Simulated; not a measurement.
# The vacancy V_O (site 2) in Li2TeO3 (C2/m) at charge +1

One charge state (+1) of a vacancy in Li2TeO3 (C2/m), run in a cell of 48 host atoms with 1 O taken out.

Main program and level: unnamed code; plane-wave PAW DFT, PBEsol; relaxation and single points of a defect supercell at fixed charge in a uniform background.

## 1. Set-up

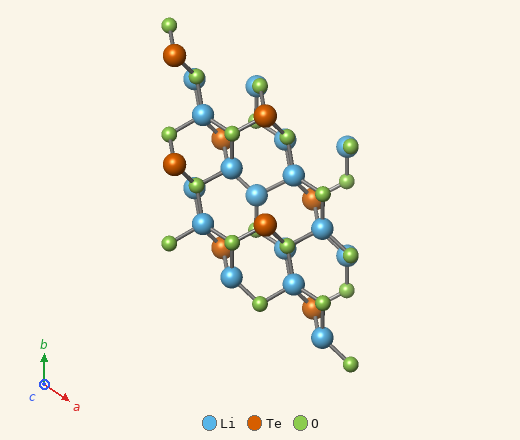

The starting structure, seen from above (lithium blue, tellurium orange, oxygen green). Some periodic images of atoms are drawn too.

The cell holds 47 atoms: 16 Li, 8 Te and 23 O. Cell: a = 10.792 Å, b = 10.792 Å, c = 12.982 Å, α = 92.3°, β = 92.3°, γ = 123.5°. It derives from Li2TeO3 (space group C2/m). Vacuum lies along c. Nearest the centre at fractional (0.337, 0.488, 0.084): Te5 at 1.87 Å, Li12 at 1.93 Å, Li37 at 1.96 Å, Li4 at 2.00 Å, O9 at 2.86 Å, O8 at 2.88 Å, O47 at 2.94 Å, O21 at 2.95 Å. The cell carries charge +1.

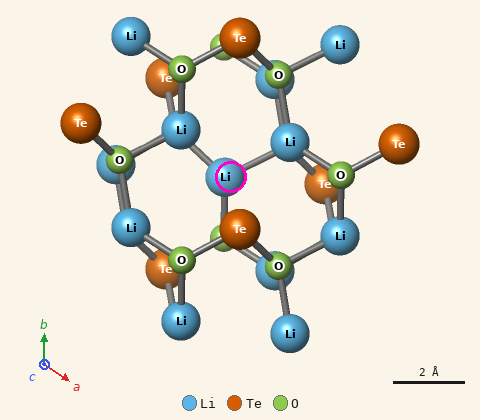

The atoms within 5 Å of the centre. A ring marks the centre wherever it is empty.

Coordinates:

```xyz
47
Lattice="5.1068 -9.5070 -0.0056 5.1068 9.5070 -0.0056 -1.0817 0.0000 12.9371" Properties=species:S:1:pos:R:3
Li    0.9685   -1.4951    0.9079
Li    0.9685    1.4951    0.9079
Li    3.0566   -1.4951   12.0236
Li    3.0566    1.4951   12.0236
Te    3.5622    0.0000    2.1586
Te    0.4629    0.0000   10.7729
O     2.2937    0.0000   11.1209
O     1.7314    0.0000    1.8107
O     4.1233   -1.4306    1.0863
O    -0.0982   -1.4306   11.8453
O    -0.0982    1.4306   11.8453
Li    3.5219    3.2583    0.9051
Li    3.5219    6.2486    0.9051
Li    5.6099    3.2583   12.0208
Li    5.6099    6.2486   12.0208
Te    6.1155    4.7535    2.1558
Te    3.0163    4.7535   10.7701
O     4.8471    4.7535   11.1181
O     4.2848    4.7535    1.8079
O     6.6766    3.3229    1.0835
O     2.4552    3.3229   11.8425
O     6.6766    6.1841    1.0835
O     2.4552    6.1841   11.8425
Li    3.5219   -6.2486    0.9051
Li    3.5219   -3.2583    0.9051
Li    5.6099   -6.2486   12.0208
Li    5.6099   -3.2583   12.0208
Te    6.1155   -4.7535    2.1558
Te    3.0163   -4.7535   10.7701
O     4.8471   -4.7535   11.1181
O     4.2848   -4.7535    1.8079
O     6.6766   -6.1841    1.0835
O     2.4552   -6.1841   11.8425
O     6.6766   -3.3229    1.0835
O     2.4552   -3.3229   11.8425
Li    6.0753   -1.4951    0.9023
Li    6.0753    1.4951    0.9023
Li    8.1633   -1.4951   12.0181
Li    8.1633    1.4951   12.0181
Te    8.6689    0.0000    2.1530
Te    5.5697    0.0000   10.7673
O     7.4004    0.0000   11.1153
O     6.8382    0.0000    1.8051
O     9.2300   -1.4306    1.0807
O     5.0086   -1.4306   11.8397
O     9.2300    1.4306    1.0807
O     5.0086    1.4306   11.8397
```

The host's dielectric constants go in as inputs: principal values (1.60, 2.10, 2.36) for the electrons alone, principal values (1.80, 3.21, 4.27) with the ions, computed on the host (DFPT, PBEsol, on the LDA cell), and a cell off the functional's own equilibrium shifts the ionic part.

The cell's shortest repeat is 10.2 Å.

Spin is on, and the cell's moment is fixed at 1 μB.

## 2. Relaxing the atoms, PBEsol

Each atom starts 0.05 Å or so off its site in a random direction. Forces are taken at the zone centre alone. The cell holds 1 electron fewer than the neutral one, with a uniform background that keeps it neutral on the whole. The electron count is odd, so at least one spin is unpaired; this run locks the moment at 1 μB.

The input, qp1_M1.relax_smeared/input.yaml:

```yaml
crystal:
  lattice:
    - [2.55337514, -4.75348594, -0.00279077]
    - [2.55337514, 4.75348594, -0.00279077]
    - [-1.08167048, 0.0, 12.9371178]
  atoms:
    - { symbol: Li, position: [0.36180761, 0.04727223, 0.07026597] }
    - { symbol: Li, position: [0.04727223, 0.36180761, 0.07026597] }
    - { symbol: Li, position: [0.95272777, 0.63819239, 0.92973403] }
    - { symbol: Li, position: [0.63819239, 0.95272777, 0.92973403] }
    - { symbol: Te, position: [0.73294871, 0.73294871, 0.16717189] }
    - { symbol: Te, position: [0.26705129, 0.26705129, 0.83282811] }
    - { symbol: O, position: [0.63127908, 0.63127908, 0.85988175] }
    - { symbol: O, position: [0.36872092, 0.36872092, 0.14011825] }
    - { symbol: O, position: [0.97575306, 0.67479885, 0.08431991] }
    - { symbol: O, position: [0.32520115, 0.02424694, 0.91568009] }
    - { symbol: O, position: [0.67479885, 0.97575306, 0.08431991] }
    - { symbol: O, position: [0.02424694, 0.32520115, 0.91568009] }
  supercell: [2, 2, 1]
  defects: [{ vacancy: 10 }]
total_charge: 1
basis:
  ecutwfc: 420
  xc_grid: 2
hamiltonian:
  xc: pbesol
kpoints:
  mp_grid: { grid: [1, 1, 1] }
magnetization:
  spin_polarized: true
  initial_magnetization: 1
  spin_locking: { lock_magnetization: hard }
scf:
  occupations: { method: fermi_dirac, width: 0.01 }
  max_iter: 100
output:
  forces: true
  charged_corrections:
    epsilon: [[2.36, 0.0, -0.04], [0.0, 2.1, 0.0], [-0.04, 0.0, 1.6]]
    static_epsilon: [[4.27, 0.0, -0.11], [0.0, 3.21, 0.0], [-0.11, 0.0, 1.8]]
relax:
  f_tol: 0.01
  max_steps: 80
  random_displacement: { amplitude: 0.05, seed: 7 }
checkpoint:
  write: "../qp1_M1.relax_smeared.run"
  compress: false
  write_wavefunctions: true
  write_every: 100000
```

Run with:

```bash
> dft run input.yaml --threads 4 --pin off --max-ram 7536MiB --backend cpu --events-out ev --progress --plain --runs-dir out
```

Numbers of over 12 decimals in the logs are rounded to 6 here.

Log:

```text
[... repeated set-up lines and file paths are left out, and long positions are rounded to six places ...]
Engine: dft, aarch64-unknown-linux-gnu
Pseudopotentials: kind: paw
Pseudopotential: Li, paw, valence charge 3, recommended cutoff 420 eV (normal), Li.paw
Pseudopotential: Te, paw, valence charge 16, recommended cutoff 420 eV (normal), Te.paw
Pseudopotential: O, paw, valence charge 6, recommended cutoff 420 eV (normal), O.paw
Functional definition: PBEsol
  exchange = pbesol_x
  correlation = pbesol_c
Crystal: 47 atoms, lattice volume = 1256.072 Å³
Basis set: ecut = 420 eV, 24525 PW (Γ), exchange–correlation on 150×150×180 points (8 copies of the dense FFT grid, shifted against one another)
Bands: 204, of which v1, the nominal top of the filled ones, is band 157 counted from 1 (156 counted from 0)
Symmetry: 1 space group operations
k-points: 1
Non-local potential: Li, projectors of the file, l = 0: 3, l = 1: 2, l = 2: 1
Non-local potential: Te, projectors of the file, l = 0: 2, l = 1: 2, l = 2: 2, l = 3: 2
Non-local potential: O, projectors of the file, l = 0: 2, l = 1: 2, l = 2: 1
PAW form: soft (Blöchl's): semilocal exchange-correlation on the pseudo side does not see the compensation charge
PAW frozen core: Te, regenerated for the run's functional, and the local potential with it (the file was generated under x = pbe(κ = 0.804, μ = 0.219515), c = pbe(β = 0.066725))
PAW frozen core: O, regenerated for the run's functional, and the local potential with it (the file was generated under x = pbe(κ = 0.804, μ = 0.219515), c = pbe(β = 0.066725))
PAW one-centre angular grid: Li, 110 points (default); XC on 64 Gauss nodes
PAW one-centre angular grid: Te, 590 points (default); XC on 64 Gauss nodes
PAW one-centre angular grid: O, 110 points (default); XC on 64 Gauss nodes
Initial density: superposition of atomic densities (neutral atoms scaled as one to the charged cell's electrons: chi_scale 0, normalization atom)
Starting moments: Σ|m| = 1 μB on 47 of 47 sites
Initial wavefunctions: pseudopotential atomic-orbital guess
Functional: x = pbesol(κ = 0.804, μ = 0.123457), c = pbesol(β = 0.046)
SCF iter   1: F=—  HF=-71444.504118 eV  |F-HF|=—  |Δ(HF+E_count)|=         —  Δρ=5.70e-2 (↑5.58e-2 ↓5.70e-2)  dr2=2.37e2  dr2_m=1.06e-1  M=1.000 μB ∫|m|=1.046 μB  β_m=0.30  ethr=3.10e-3  ⟨swp⟩=7.0  Hψ=1910  notcnv=0  defer=26
preconditioner: auto → Resta (q_TF=auto, 2.164 Å⁻¹)  ε∞=2.2  [insulator: Δε(μ)=2.346 eV  Ē_g=12.048 eV  σ=0.010 eV  W_gap=1.00  n_scr=216 (ndim 8)  ℏωp=13.0 eV  f_vac=0.445  D(μ)=0.00/eV (n_scr^D=0)  ε∞_Penn≈2.2  vacuum switching on, ρ_ref=1.1e-2 e/Å³]
spin=Collinear: Resta preconditioning applied to the charge; magnetization (m = ρ↑ − ρ↓) channel mixes plain (no charge-response kernel on spin).
SCF iter   2: F=—  HF=-71384.476134 eV  |F-HF|=—  |Δ(HF+E_count)|=    6.00e1  Δρ=1.78e-2 (↑1.73e-2 ↓1.78e-2)  dr2=2.89e1  dr2_m=8.16e-2  M=1.000 μB ∫|m|=1.046 μB  β_m=0.36  ethr=3.10e-3  ⟨swp⟩=3.0  Hψ=760  notcnv=0  defer=83
SCF iter   3: F=—  HF=-71377.448873 eV  |F-HF|=—  |Δ(HF+E_count)|=    7.03e0  Δρ=1.14e-2 (↑1.13e-2 ↓1.14e-2)  dr2=3.41e0  dr2_m=4.28e-2  M=1.000 μB ∫|m|=1.042 μB  β_m=0.56  ethr=3.10e-3  ⟨swp⟩=3.5  Hψ=632  notcnv=0  defer=83
SCF iter   4: F=—  HF=-71376.934355 eV  |F-HF|=—  |Δ(HF+E_count)|=   5.15e-1  Δρ=3.27e-3 (↑3.08e-3 ↓3.27e-3)  dr2=7.50e-1  dr2_m=4.90e-3  M=1.000 μB ∫|m|=1.055 μB  β_m=0.59  ethr=1.09e-3  ⟨swp⟩=3.5  Hψ=559  notcnv=0  defer=83
SCF iter   5: F=—  HF=-71376.899959 eV  |F-HF|=—  |Δ(HF+E_count)|=   3.44e-2  Δρ=2.14e-3 (↑1.84e-3 ↓2.14e-3)  dr2=2.05e-1  dr2_m=1.58e-3  M=1.000 μB ∫|m|=1.056 μB  β_m=0.49  ethr=2.39e-4  ⟨swp⟩=4.0  Hψ=555  notcnv=0  defer=83
SCF iter   6: F=—  HF=-71376.885862 eV  |F-HF|=—  |Δ(HF+E_count)|=   1.41e-2  Δρ=6.10e-4 (↑5.50e-4 ↓6.10e-4)  dr2=2.17e-2  dr2_m=1.36e-4  M=1.000 μB ∫|m|=1.059 μB  β_m=0.54  ethr=6.54e-5  ⟨swp⟩=3.0  Hψ=692  notcnv=0  defer=83
SCF iter   7: F=—  HF=-71376.887060 eV  |F-HF|=—  |Δ(HF+E_count)|=   1.20e-3  Δρ=3.27e-4 (↑2.84e-4 ↓3.27e-4)  dr2=4.52e-3  dr2_m=3.67e-5  M=1.000 μB ∫|m|=1.060 μB  β_m=0.47  ethr=6.93e-6  ⟨swp⟩=4.5  Hψ=554  notcnv=0  defer=83
SCF iter   8: F=—  HF=-71376.887536 eV  |F-HF|=—  |Δ(HF+E_count)|=   4.76e-4  Δρ=1.01e-4 (↑9.78e-5 ↓1.01e-4)  dr2=6.62e-4  dr2_m=4.87e-6  M=1.000 μB ∫|m|=1.061 μB  β_m=0.57  ethr=1.44e-6  ⟨swp⟩=3.0  Hψ=540  notcnv=0  defer=83
SCF iter   9: F=—  HF=-71376.888046 eV  |F-HF|=—  |Δ(HF+E_count)|=   5.10e-4  Δρ=4.61e-5 (↑4.61e-5 ↓4.44e-5)  dr2=9.28e-5  dr2_m=5.24e-7  M=1.000 μB ∫|m|=1.061 μB  β_m=0.49  ethr=2.12e-7  ⟨swp⟩=2.0  Hψ=527  notcnv=0  defer=83
SCF iter  10: F=—  HF=-71376.888057 eV  |F-HF|=—  |Δ(HF+E_count)|=   1.07e-5  Δρ=1.48e-5 (↑1.45e-5 ↓1.48e-5)  dr2=1.12e-5  dr2_m=1.46e-7  M=1.000 μB ∫|m|=1.061 μB  β_m=0.53  ethr=2.96e-8  ⟨swp⟩=2.0  Hψ=497  notcnv=0  defer=83
SCF iter  11: F=—  HF=-71376.888059 eV  |F-HF|=—  |Δ(HF+E_count)|=   2.07e-6  Δρ=6.89e-6 (↑6.74e-6 ↓6.89e-6)  dr2=1.55e-6  dr2_m=3.84e-8  M=1.000 μB ∫|m|=1.061 μB  β_m=0.60  ethr=7.99e-10  ⟨swp⟩=4.0  Hψ=1068  notcnv=0
SCF iter  12: F=-71376.888060 eV  HF=-71376.888060 eV  |F-HF|=5.08e-7  |Δ(HF+E_count)|=   9.87e-7  Δρ=4.64e-6 (↑4.64e-6 ↓4.45e-6)  dr2=8.90e-7  dr2_m=7.37e-9  M=1.000 μB ∫|m|=1.061 μB  ethr=4.95e-10  ⟨swp⟩=3.0  Hψ=930  notcnv=0
SCF 1 converged in 12 iterations: F = -71376.888060 eV  dr2 = 8.90e-7
  greatest PAW one-centre occupation: 1.000 electrons in one spin orbital (limit 2), on the Li atom at site 12 (counted from 0), in its partial waves of l = 0
relax step   1: F+E_penalty+E_count = -71376.88805954 eV  Δ(F+E_penalty+E_count) = +0.000e0 eV  max|allowed force component| = 2.072e0 eV/Å  Δτ_max = 0.0000 Å  (12 SCF iters, dr2 threshold 2.50e-6 eV, accepted)
[... the SCF cycles and remarks between the steps are left out from here to the last step ...]
relax step   2: F+E_penalty+E_count = -71377.88305704 eV  Δ(F+E_penalty+E_count) = -9.950e-1 eV  max|allowed force component| = 8.085e-1 eV/Å  Δτ_max = 0.1964 Å  (7 SCF iters, dr2 threshold 1.00e-4 eV, accepted)
relax step   3: F+E_penalty+E_count = -71378.12071796 eV  Δ(F+E_penalty+E_count) = -2.377e-1 eV  max|allowed force component| = 2.369e-1 eV/Å  Δτ_max = 0.2000 Å  (8 SCF iters, dr2 threshold 4.09e-5 eV, accepted)
relax step   4: F+E_penalty+E_count = -71378.20037620 eV  Δ(F+E_penalty+E_count) = -7.966e-2 eV  max|allowed force component| = 1.696e-1 eV/Å  Δτ_max = 0.1091 Å  (8 SCF iters, dr2 threshold 4.82e-6 eV, accepted)
relax step   5: F+E_penalty+E_count = -71378.22317764 eV  Δ(F+E_penalty+E_count) = -2.280e-2 eV  max|allowed force component| = 1.623e-1 eV/Å  Δτ_max = 0.2000 Å  (10 SCF iters, dr2 threshold 2.47e-6 eV, accepted)
relax step   6: F+E_penalty+E_count = -71378.22954219 eV  Δ(F+E_penalty+E_count) = -6.365e-3 eV  max|allowed force component| = 7.453e-2 eV/Å  Δτ_max = 0.0396 Å  (7 SCF iters, dr2 threshold 1.35e-5 eV, accepted)
relax step   7: F+E_penalty+E_count = -71378.23087879 eV  Δ(F+E_penalty+E_count) = -1.337e-3 eV  max|allowed force component| = 2.995e-2 eV/Å  Δτ_max = 0.0146 Å  (8 SCF iters, dr2 threshold 1.17e-6 eV, accepted)
relax step   8: F+E_penalty+E_count = -71378.23126293 eV  Δ(F+E_penalty+E_count) = -3.841e-4 eV  max|allowed force component| = 1.242e-2 eV/Å  Δτ_max = 0.0244 Å  (9 SCF iters, dr2 threshold 1.45e-7 eV, accepted)
SCF iter   1: F=—  HF=-71378.232036 eV  |F-HF|=—  |Δ(HF+E_count)|=         —  Δρ=3.26e-4 (↑3.26e-4 ↓2.82e-4)  dr2=2.76e-3  dr2_m=1.20e-4  M=1.000 μB ∫|m|=1.059 μB  β_m=0.30  ethr=8.74e-6  ⟨swp⟩=6.0  Hψ=1035  notcnv=0  defer=78
SCF iter   2: F=—  HF=-71378.231565 eV  |F-HF|=—  |Δ(HF+E_count)|=   4.71e-4  Δρ=2.21e-4 (↑2.21e-4 ↓1.88e-4)  dr2=1.09e-3  dr2_m=6.51e-5  M=1.000 μB ∫|m|=1.059 μB  β_m=0.50  ethr=8.83e-7  ⟨swp⟩=2.0  Hψ=518  notcnv=0  defer=78
SCF iter   3: F=—  HF=-71378.231394 eV  |F-HF|=—  |Δ(HF+E_count)|=   1.71e-4  Δρ=1.10e-4 (↑9.62e-5 ↓1.10e-4)  dr2=4.72e-4  dr2_m=1.02e-5  M=1.000 μB ∫|m|=1.059 μB  β_m=0.45  ethr=3.50e-7  ⟨swp⟩=2.0  Hψ=523  notcnv=0  defer=78
SCF iter   4: F=—  HF=-71378.231324 eV  |F-HF|=—  |Δ(HF+E_count)|=   6.99e-5  Δρ=3.02e-5 (↑2.34e-5 ↓3.02e-5)  dr2=2.07e-5  dr2_m=1.21e-6  M=1.000 μB ∫|m|=1.058 μB  β_m=0.50  ethr=1.51e-7  ⟨swp⟩=2.0  Hψ=522  notcnv=0  defer=78
SCF iter   5: F=—  HF=-71378.231590 eV  |F-HF|=—  |Δ(HF+E_count)|=   2.65e-4  Δρ=1.22e-5 (↑1.21e-5 ↓1.22e-5)  dr2=5.01e-6  dr2_m=1.89e-7  M=1.000 μB ∫|m|=1.058 μB  β_m=0.52  ethr=6.61e-9  ⟨swp⟩=2.0  Hψ=521  notcnv=0  defer=78
SCF iter   6: F=—  HF=-71378.231590 eV  |F-HF|=—  |Δ(HF+E_count)|=   5.43e-7  Δρ=3.20e-6 (↑3.20e-6 ↓2.88e-6)  dr2=2.71e-7  dr2_m=1.83e-8  M=1.000 μB ∫|m|=1.058 μB  β_m=0.56  ethr=1.60e-9  ⟨swp⟩=2.0  Hψ=521  notcnv=0  defer=78
iter 7 did not close the SCF: its close was put off for a magnetic moment that had not settled (scf_convergence_deferred on its scf_iter line)
SCF iter   7: F=-71378.231590 eV  HF=-71378.231590 eV  |F-HF|=3.67e-9  |Δ(HF+E_count)|=   1.11e-7  Δρ=1.62e-6 (↑1.58e-6 ↓1.62e-6)  dr2=7.15e-8  dr2_m=5.19e-9  M=1.000 μB ∫|m|=1.058 μB  β_m=0.59  ethr=3.19e-11  ⟨swp⟩=4.0  Hψ=1173  notcnv=0
iter 8 did not close the SCF: its close was put off for a magnetic moment that had not settled (scf_convergence_deferred on its scf_iter line)
SCF iter   8: F=-71378.231590 eV  HF=-71378.231590 eV  |F-HF|=1.09e-8  |Δ(HF+E_count)|=   2.89e-8  Δρ=7.96e-7 (↑7.00e-7 ↓7.96e-7)  dr2=2.20e-8  dr2_m=1.01e-9  M=1.000 μB ∫|m|=1.058 μB  β_m=0.57  ethr=2.29e-11  ⟨swp⟩=2.0  Hψ=1041  notcnv=0
SCF iter   9: F=-71378.231590 eV  HF=-71378.231590 eV  |F-HF|=2.91e-10  |Δ(HF+E_count)|=   2.43e-9  Δρ=2.03e-7 (↑1.82e-7 ↓2.03e-7)  dr2=1.34e-9  dr2_m=9.23e-11  M=1.000 μB ∫|m|=1.058 μB  ethr=7.02e-12  ⟨swp⟩=2.0  Hψ=980  notcnv=0
SCF 9 converged in 9 iterations: F = -71378.231590 eV  dr2 = 1.34e-9
relax step   9: F+E_penalty+E_count = -71378.23159036 eV  Δ(F+E_penalty+E_count) = -3.274e-4 eV  max|allowed force component| = 3.059e-3 eV/Å  Δτ_max = 0.0168 Å  (9 SCF iters, accepted)
NSCF: frozen V_eff on 1 k-points
the band table was solved once a step of the walk had ended and its energy, with any forces and stress, was formed, with the checks that follow a solve (1866 applications of the Hamiltonian). They found nothing against the state; [...]
SCF converged after 9 iterations
Stability checked in part: among states of this total moment the steps that led to this state did not find it unstable. No probe was made; neither looks for a lower state of another moment (fixed_total_moment; see scf.lower_state_search)
Magnetization: 1.0000 μB (157.0000 up, 156.0000 down)
Absolute magnetization: 1.0631 μB (∫|ρ↑−ρ↓|, with the PAW one-centre terms)
Spin contamination: 0.0020 ħ² per cell (⟨S²⟩ above its minimum at these occupations)
Per-site moments (μB) at R_I (Å): [(-1.8822579280999674e-5, 0.795219), (0.00167873, 0.797237), (0.00120507, 0.784621), [... 44 left out ...]
Free energy (F): -71378.231590 eV
Harris-Foulkes:  -71378.231590 eV  (|F-HF|=2.91e-10)
Internal energy: -71378.231590 eV  (E = F + TS)
E sigma→0 (E₀):  -71378.231590 eV
Fermi energy:    0.355248 (↑ 1.454367, ↓ -0.050511) eV
--- Per-component energies (eV) ---
  E_band       = -5753.508202
  E_kinetic    = 5835.406124
  E_local      = -80526.514576  (includes V_loc(G=0)·N_el)
  E_nonlocal   = -1873.854796
  E_hartree    = 39038.805958
  E_xc         = -2827.860700
  E_vxc        = -3197.424705  (∫ρ·V_xc dr)
  E_paw        = -40509.166706  (= ΣΔE_a)
  E_vpaw       = -4068.784872  (= ΣTr[D̂ρ^β])
  E_aug_tail   = 0.054709  (compensation charges beyond the density's cutoff)
  E_ewald      = 9481.088253
  E_core_change = 3.810143  (= ΣΔE_core)
  E_smearing   = -0.000000  (= −TS)
  E_closure    = -0.000000  (closes the sum)
  E_deformation_potential = 6.814598  (in the stress; not in F)
  Σ components = -71378.231590   (vs F -71378.231590, Δ=0.00e0)
--- Forces (eV/Å), atoms counted from 1 ---
  atom   1  Li     0.00127367     0.00088776     0.00125932
  atom   2  Li     0.00114477    -0.00006357    -0.00066907
  [... 1 atom left out ...]
  atom   4  Li     0.00081577    -0.00015279     0.00038699
  atom   5  Te    -0.00119652    -0.00152289    -0.00088327
  [... 2 atoms left out ...]
  atom   8  O      0.00033004     0.00002648     0.00027719
  atom   9  O      0.00008344     0.00305912     0.00075929
  [... 2 atoms left out ...]
  atom  12  Li     0.00070635     0.00014735    -0.00025092
  [... 8 atoms left out ...]
  atom  21  O     -0.00055779    -0.00082744     0.00071456
  [... 15 atoms left out ...]
  atom  37  Li     0.00067334     0.00041593     0.00011414
  [... 5 atoms left out ...]
  atom  43  O      0.00062238    -0.00033479     0.00176266
  [... 3 atoms left out ...]
  atom  47  O     -0.00016035     0.00155906    -0.00187706
  max |Σ_I F_I| component: 1.26e-5 eV/Å
--- Charged-cell corrections in eV (Makov–Payne, q = +1.000 e, ε = [[4.270, 0.000, -0.110], [0.000, 3.210, 0.000], [-0.110, 0.000, 1.800]]) ---
  F (periodic)     = -71378.231590  (uncorrected; the corrections below are reported, never added to it)
  E_corr1          = +0.548016  (monopole, q²α_M/2ε̄L, of the cell on which ε is isotropic)
  F Makov-Payne    = -71377.683574  (F + E_corr1; no measured alignment; for a localised charge, not one spread in a band: unchecked)
  no potential alignment in this run, which stands beside a crystal: run the host's input off dft write-host-input, and read the two finished runs by dft place-levels (neither reads a slab, a wire or a sheet, whose cell leaves a vacuum)
--- Band table (eV) ---
  k-point 0 ↑: bands = ["-43.0814", "-43.0525", "-42.9740", "-42.6738", [... 196 left out ...] "8.0530", "8.2087", "8.2193", "8.3628"]
  k-point 0 ↓: bands = ["-43.0803", "-43.0515", "-42.9737", "-42.6710", [... 196 left out ...] "8.0727", "8.2337", "8.2880", "8.3793"]
--- Relaxed structure (9 steps of the walk, 9 accepted, 0 SCFs on fresh bases) ---
  F+E_penalty+E_count = -71378.23159036 eV   max|allowed force component| = 3.059e-3 eV/Å
  atoms:
    - { symbol: Li, position: [0.184329, 0.022218, 0.074594] }
    - { symbol: Li, position: [0.017420, 0.175127, 0.069877] }
    [... 1 atom left out ...]
    - { symbol: Li, position: [0.314483, 0.483721, 0.889670] }
    - { symbol: Te, position: [0.369567, 0.367255, 0.169464] }
    [... 2 atoms left out ...]
    - { symbol: O, position: [0.186092, 0.187331, 0.140503] }
    - { symbol: O, position: [0.491870, 0.339012, 0.087887] }
    [... 2 atoms left out ...]
    - { symbol: Li, position: [0.156999, 0.533019, 0.053011] }
    [... 8 atoms left out ...]
    - { symbol: O, position: [0.160064, 0.510629, 0.906822] }
    [... 15 atoms left out ...]
    - { symbol: Li, position: [0.565015, 0.717525, 0.058103] }
    [... 5 atoms left out ...]
    - { symbol: O, position: [0.684294, 0.681479, 0.141869] }
    [... 3 atoms left out ...]
    - { symbol: O, position: [0.510883, 0.657441, 0.912950] }
```

It took 2.1 min on 4 threads of Arm Neoverse V1, shared host; peak memory 1.8 GiB; 8.2 min of CPU time.

(Continued in part 2 of 2.)

[Logs are printed without paths, hosts, clocks, repeated set-up lines and the standing remarks that a program may print on its own settings, such as how far it seeks lower states.]

[Hosts, paths, dates, database ids (printed as entryN), source tags and the programs' standing remarks are cut or masked in the printed files.]

[A defect's name tells the site on which it was built; relaxed atoms can leave that site.]

[For some hosts the program warned that the k-mesh of the response run may be too coarse for force constants and the static dielectric constant; such warnings are not shown here.]
